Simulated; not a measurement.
## Run report: C, geometry relaxation (part 1 of 2)

The run: geometry relaxation of C (R-3m, 4 atoms in the cell). Method and program: DFT PBEsol+D3(BJ), scalar-relativistic, plane waves, PAW, PAW set soft_1, no spin polarisation.

The structure derives from an entry of the Crystallography Open Database.

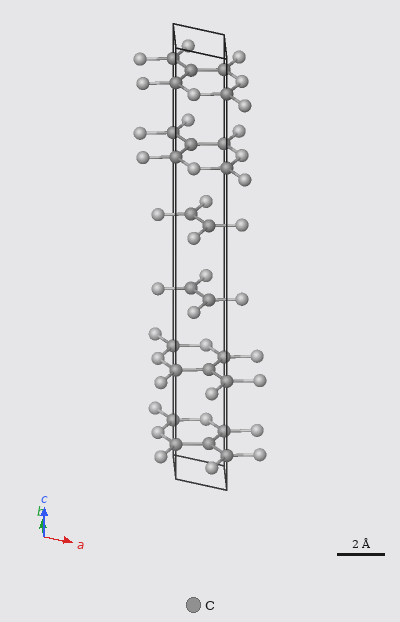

Figure 1. The structure as given in the input (ball-and-stick view of the cell 3 times as large as that of the calculation, set on its symmetry axes, seen at an oblique angle; neighbours outside the cell are drawn fainter). An atom can appear more than once, as a periodic image.

### Key numbers

| quantity | value |
| --- | --- |
| outcome | converged |
| space group (tolerance 0.01 Å) | R-3m (166) |
| electrons treated | 16 |
| free energy | −987.1883 eV |
| Fermi energy | 6.825 eV |
| gap on the k-point mesh | 0.26 eV |
| pressure | −0.01 GPa |
| final volume | 35.61 Å³ |
| largest force (length of the vector) at the end | under 0.001 eV/Å |
| final cell | a = 6.953 Å, b = 6.953 Å, c = 6.953 Å, α = 20.36°, β = 20.36°, γ = 20.36° |
| hardware | 2 threads of Arm Neoverse N1, 98 GiB of memory available, shared host |
| wall time | 96 s (CPU time 3.2 min) |
| peak memory | 0.6 GiB |

The program warns: the PAW datasets were made with another functional.

### The input
```yaml
crystal:
  lattice:
    - [1.2289253239, 0.7095203666, 6.8158000143]
    - [-1.2289253239, 0.7095203666, 6.8158000143]
    - [0.0, -1.4190407332, 6.8158000143]
  atoms:
    - { symbol: C, position: [0.080670472, 0.080670472, 0.080670472] }
    - { symbol: C, position: [0.919329528, 0.919329528, 0.919329528] }
    - { symbol: C, position: [0.2526391479, 0.2526391479, 0.2526391479] }
    - { symbol: C, position: [0.7473608521, 0.7473608521, 0.7473608521] }
basis:
  ecutwfc: 520.0
kpoints:
  mp_grid: { grid: [18, 18, 18] }
hamiltonian:
  xc: pbesol
  pseudopotentials: { kind: paw, paw: { folder: soft_1 } }
  dispersion: d3bj
scf:
  occupations: { method: gaussian, width: 0.01 }
output:
  forces: true
  stress: true
  eigenvalues: true
  write_density: true
  write_potential: true
  elf: true
  volumetric_format: npy
relax:
  adjacent_minimum: "off"
  f_tol: 0.005
  max_steps: 80
  cell: { stress_tol: 0.05 }
```

Launched with:
```bash
dft run input.yaml --threads 2 --pin off --max-ram 4096MiB --backend cpu --events-out ev --progress --plain --runs-dir out
```

### Log
```
Warning: [file] the record states the generating functional pbe (its physics header spells it `PBE`), which answers neither for hamiltonian.xc's functional nor for the pbesol family's — results may be inconsistent (PPs are generated against a specific XC)
basis.fft_grid_basis auto: the FFT boxes are laid along the combinations [[1, -1, 0], [0, 1, 0], [0, -1, 1]] of the cell's own vectors, 2.458, 6.962 and 2.458 Å long. The dense box has 20×54×20 points. Along the cell's own vectors, as sized, it would have 54×54×54, 7.29 times as many. Of the 12 symmetry operations that the crystal satisfies within crystal.symmetry.tolerance (time reversal apart; of a slab, those that keep its plane) the dense box along the cell's own vectors carries 12, and the one as laid loses 8 of those. basis.fft_grid_basis: typed keeps the cell's own vectors: state it where this run's energies or levels are differenced outside the engine with another run's, or held beside a run that keeps those vectors. Those combinations have planes normal to reciprocal vector 3, as the cell's own vectors have. Each planar average written beside output.write_density, output.write_potential has a row for each plane of the box: 20. The volumetric files lie along those combinations, not along the cell's own vectors: a cube or XSF file states them, and fields.json those of NumPy files.
Engine: dft, aarch64-unknown-linux-gnu
Pseudopotentials: kind: paw
Pseudopotential: C, paw, valence charge 4, recommended cutoff 420 eV (normal), [file]
Functional definition: PBEsol
  exchange = pbesol_x
  correlation = pbesol_c
Crystal: 4 atoms, lattice volume = 35.658 Å³
Basis set: ecut = 520 eV, 967 PW (Γ), FFT grids on a1−a2, a2, −a2+a3, exchange–correlation on 40×108×40 points (8 copies of the dense FFT grid, shifted against one another)
Bands: 12, of which v1, the nominal top of the filled ones, is band 8 counted from 1 (7 counted from 0)
Symmetry: 12 space group operations
Space group: R-3m (ITA 166), of the structure as read, at distance tolerance 3.3e-5 Å
k-points: 580 of 5832
Non-local potential: C, projectors of the file, l = 0: 2, l = 1: 2, l = 2: 1
PAW form: soft (Blöchl's): semilocal exchange-correlation on the pseudo side does not see the compensation charge
PAW frozen core: C, regenerated for the run's functional, and the local potential with it (the file was generated under x = pbe(κ = 0.804, μ = 0.2195149727645171), c = pbe(β = 0.06672455060314922))
PAW one-centre angular grid: C, 110 points (default); XC on 64 Gauss nodes
Initial density: superposition of atomic densities (chi_scale 0.1, normalization cell)
Initial wavefunctions: pseudopotential atomic-orbital guess
Functional: x = pbesol(κ = 0.804, μ = 0.12345679012345678), c = pbesol(β = 0.046)
SCF iter   1: F=—  HF=-989.337524 eV  |F-HF|=—  |Δ(HF+E_count)|=         —  Δρ=1.27e-1  dr2=4.95e0  ethr=3.10e-3  ⟨swp⟩=5.9  Hψ=40704  notcnv=0
preconditioner: auto → none  [insulator: Δε(μ)=0.189 eV  Ē_g=16.399 eV  σ=0.010 eV  W_gap=1.00  n_scr=4 (ndim 8)  ℏωp=24.9 eV  f_vac=0.000  D(μ)=0.00/eV (n_scr^D=0)  ε∞_Penn≈3.3]
SCF iter   2: F=—  HF=-987.391084 eV  |F-HF|=—  |Δ(HF+E_count)|=    1.95e0  Δρ=4.82e-2  dr2=5.65e-1  ethr=3.10e-3  ⟨swp⟩=3.0  Hψ=20308  notcnv=0
SCF iter   3: F=—  HF=-987.187338 eV  |F-HF|=—  |Δ(HF+E_count)|=   2.04e-1  Δρ=6.19e-3  dr2=4.25e-3  ethr=3.10e-3  ⟨swp⟩=2.7  Hψ=17632  notcnv=0
SCF iter   4: F=—  HF=-987.188336 eV  |F-HF|=—  |Δ(HF+E_count)|=   9.98e-4  Δρ=3.05e-4  dr2=1.02e-4  ethr=2.66e-5  ⟨swp⟩=2.8  Hψ=13939  notcnv=0
SCF iter   5: F=—  HF=-987.188332 eV  |F-HF|=—  |Δ(HF+E_count)|=   3.61e-6  Δρ=1.83e-4  dr2=5.38e-5  ethr=6.38e-7  ⟨swp⟩=2.6  Hψ=14101  notcnv=0
SCF iter   6: F=—  HF=-987.188322 eV  |F-HF|=—  |Δ(HF+E_count)|=   1.03e-5  Δρ=6.33e-5  dr2=1.94e-6  ethr=3.36e-7  ⟨swp⟩=2.5  Hψ=9362  notcnv=0
SCF iter   7: F=-987.188322 eV  HF=-987.188322 eV  |F-HF|=7.21e-9  |Δ(HF+E_count)|=   4.53e-7  Δρ=8.96e-6  dr2=4.10e-8  ethr=6.25e-10  ⟨swp⟩=8.5  Hψ=54519  notcnv=0
SCF 1 converged in 7 iterations: F = -987.188322 eV  dr2 = 4.10e-8
  greatest PAW one-centre occupation: 0.673 electrons in one spin orbital (limit 2), on the C atom at site 1 (counted from 0), in its partial waves of l = 0
relax step   1: F+E_penalty+E_count = -987.18832228 eV  Δ(F+E_penalty+E_count) = +0.000e0 eV  max|allowed force component| = 1.710e-3 eV/Å  Δτ_max = 0.0000 Å  P = -0.002 GPa  Ω = 35.658 Å³  (7 SCF iters, dr2 threshold 1.00e-7 eV, accepted)
Crystal: 4 atoms, lattice volume = 35.606 Å³
Initial density: handed on by an earlier stage of this run
Initial wavefunctions: those handed on with the density
iter 1 solved again at ethr=2.92e-5 eV; its pass at ethr=3.10e-3 eV (dr2=4.67e-3 eV) is discarded
SCF iter   1: F=—  HF=-987.189714 eV  |F-HF|=—  |Δ(HF+E_count)|=         —  Δρ=3.89e-3  dr2=4.86e-3  ethr=2.92e-5  ⟨swp⟩=1.0  Hψ=53995  notcnv=0
preconditioner: auto → none  [insulator: Δε(μ)=0.288 eV  Ē_g=15.682 eV  σ=0.010 eV  W_gap=1.00  n_scr=4 (ndim 8)  ℏωp=24.9 eV  f_vac=0.018  D(μ)=0.00/eV (n_scr^D=0)  ε∞_Penn≈3.5]
SCF iter   2: F=—  HF=-987.188595 eV  |F-HF|=—  |Δ(HF+E_count)|=   1.12e-3  Δρ=1.29e-3  dr2=1.37e-3  ethr=2.92e-5  ⟨swp⟩=2.5  Hψ=12249  notcnv=0
SCF iter   3: F=—  HF=-987.188255 eV  |F-HF|=—  |Δ(HF+E_count)|=   3.41e-4  Δρ=9.35e-4  dr2=1.34e-4  ethr=8.53e-6  ⟨swp⟩=2.1  Hψ=11563  notcnv=0
SCF iter   4: F=—  HF=-987.188222 eV  |F-HF|=—  |Δ(HF+E_count)|=   3.29e-5  Δρ=1.70e-4  dr2=3.47e-6  ethr=8.38e-7  ⟨swp⟩=2.0  Hψ=10771  notcnv=0
SCF iter   5: F=—  HF=-987.188223 eV  |F-HF|=—  |Δ(HF+E_count)|=   1.86e-6  Δρ=2.00e-5  dr2=8.55e-8  ethr=2.17e-8  ⟨swp⟩=2.2  Hψ=11555  notcnv=0
SCF iter   6: F=-987.188223 eV  HF=-987.188223 eV  |F-HF|=4.66e-9  |Δ(HF+E_count)|=   1.08e-8  Δρ=4.90e-6  dr2=7.00e-9  ethr=8.19e-11  ⟨swp⟩=8.6  Hψ=41621  notcnv=0
SCF 2 converged in 6 iterations: F = -987.188223 eV  dr2 = 7.00e-9
relax step   2: F+E_penalty+E_count = -987.18822344 eV  Δ(F+E_penalty+E_count) = +9.883e-5 eV  max|allowed force component| = 7.230e-3 eV/Å  Δτ_max = 0.0114 Å  P = -0.011 GPa  Ω = 35.606 Å³  energy of the carried Pulay correction = +2.305e-6 eV  (6 SCF iters, dr2 threshold 1.31e-8 eV, rejected (line search))
Crystal: 4 atoms, lattice volume = 35.611 Å³
iter 1 solved again at ethr=2.29e-5 eV; its pass at ethr=3.10e-3 eV (dr2=3.66e-3 eV) is discarded
SCF iter   1: F=—  HF=-987.189511 eV  |F-HF|=—  |Δ(HF+E_count)|=         —  Δρ=3.43e-3  dr2=3.82e-3  ethr=2.29e-5  ⟨swp⟩=1.0  Hψ=54061  notcnv=0
preconditioner: auto → none  [insulator: Δε(μ)=0.262 eV  Ē_g=15.683 eV  σ=0.010 eV  W_gap=1.00  n_scr=4 (ndim 8)  ℏωp=24.9 eV  f_vac=0.024  D(μ)=0.00/eV (n_scr^D=0)  ε∞_Penn≈3.5]
SCF iter   2: F=—  HF=-987.188636 eV  |F-HF|=—  |Δ(HF+E_count)|=   8.75e-4  Δρ=1.14e-3  dr2=1.08e-3  ethr=2.29e-5  ⟨swp⟩=2.5  Hψ=12264  notcnv=0
SCF iter   3: F=—  HF=-987.188366 eV  |F-HF|=—  |Δ(HF+E_count)|=   2.70e-4  Δρ=8.28e-4  dr2=1.05e-4  ethr=6.75e-6  ⟨swp⟩=2.1  Hψ=11560  notcnv=0
SCF iter   4: F=—  HF=-987.188341 eV  |F-HF|=—  |Δ(HF+E_count)|=   2.56e-5  Δρ=1.44e-4  dr2=2.47e-6  ethr=6.53e-7  ⟨swp⟩=2.0  Hψ=10745  notcnv=0
SCF iter   5: F=—  HF=-987.188345 eV  |F-HF|=—  |Δ(HF+E_count)|=   4.11e-6  Δρ=1.84e-5  dr2=8.50e-8  ethr=1.54e-8  ⟨swp⟩=2.2  Hψ=11573  notcnv=0
SCF iter   6: F=—  HF=-987.188344 eV  |F-HF|=—  |Δ(HF+E_count)|=   5.36e-7  Δρ=3.11e-6  dr2=2.63e-9  ethr=5.31e-10  ⟨swp⟩=2.2  Hψ=11264  notcnv=0
SCF iter   7: F=—  HF=-987.188344 eV  |F-HF|=—  |Δ(HF+E_count)|=  1.69e-10  Δρ=5.88e-7  dr2=7.28e-11  ethr=1.65e-11  ⟨swp⟩=2.6  Hψ=11734  notcnv=0
SCF iter   8: F=-987.188344 eV  HF=-987.188344 eV  |F-HF|=5.68e-13  |Δ(HF+E_count)|=  4.51e-11  Δρ=6.07e-8  dr2=7.14e-13  ethr=1.00e-12  ⟨swp⟩=6.1  Hψ=30702  notcnv=0
SCF 3 converged in 8 iterations: F = -987.188344 eV  dr2 = 7.14e-13
relax step   3: F+E_penalty+E_count = -987.18834425 eV  Δ(F+E_penalty+E_count) = -2.198e-5 eV  max|allowed force component| = 4.035e-4 eV/Å  Δτ_max = 0.0013 Å  P = -0.008 GPa  Ω = 35.611 Å³  energy of the carried Pulay correction = +2.114e-6 eV  (8 SCF iters, accepted)
Initial wavefunctions: pseudopotential atomic-orbital guess (no wavefunctions were taken with the density)
iter 1 solved again at ethr=1.49e-7 eV; its pass at ethr=3.10e-3 eV (dr2=2.39e-5 eV) is discarded
SCF iter   1: F=—  HF=-987.188339 eV  |F-HF|=—  |Δ(HF+E_count)|=         —  Δρ=8.08e-7  dr2=3.49e-11  ethr=1.49e-7  ⟨swp⟩=3.8  Hψ=61442  notcnv=0
eigensolver tolerance schedule: the retry pair's looser diagonalisation over-reported the residual by 684257.27 of it (diagonalisation noise at an unbounded share of the residual, at the tolerance the schedule requests for it); recorded, not acted on — ethr = c·dr2/N_el stays at c = 1.0e-1
preconditioner: auto → none  [insulator: Δε(μ)=0.264 eV  Ē_g=15.682 eV  σ=0.010 eV  W_gap=1.00  n_scr=4 (ndim 8)  ℏωp=24.9 eV  f_vac=0.022  D(μ)=0.00/eV (n_scr^D=0)  ε∞_Penn≈3.5]
SCF iter   2: F=—  HF=-987.188342 eV  |F-HF|=—  |Δ(HF+E_count)|=   3.26e-6  Δρ=5.59e-7  dr2=1.48e-11  ethr=1.00e-12  ⟨swp⟩=9.9  Hψ=48033  notcnv=0
SCF iter   3: F=-987.188342 eV  HF=-987.188342 eV  |F-HF|=2.21e-11  |Δ(HF+E_count)|=  4.26e-11  Δρ=3.25e-7  dr2=4.36e-12  ethr=1.00e-12  ⟨swp⟩=4.4  Hψ=29243  notcnv=0
SCF 4 converged in 3 iterations: F = -987.188342 eV  dr2 = 4.36e-12
relax step   4: F+E_penalty+E_count = -987.18834212 eV  Δ(F+E_penalty+E_count) = +2.130e-6 eV  max|allowed force component| = 4.040e-4 eV/Å  Δτ_max = 0.0000 Å  P = -0.008 GPa  Ω = 35.611 Å³  stress off target by 2.74e-2 GPa  SCF on the basis re-selected at this cell (its energy is not comparable with the rows above)  (3 SCF iters)
```

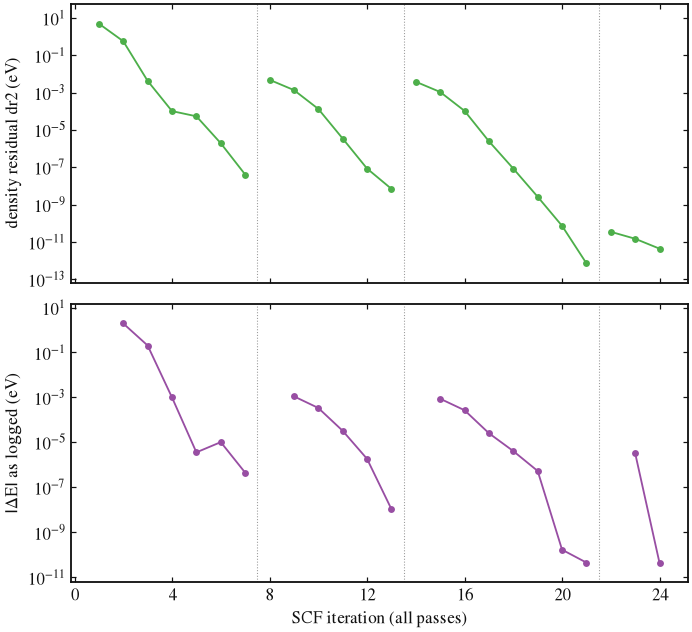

Figure 2. Convergence of the self-consistent field: density residual dr2 and size of the energy change against the SCF iteration. The dotted lines part the SCF passes of the relaxation: geometry steps, rejected trials and re-solves on a re-selected basis. The passes take 7, 6, 8 and 3 iterations.
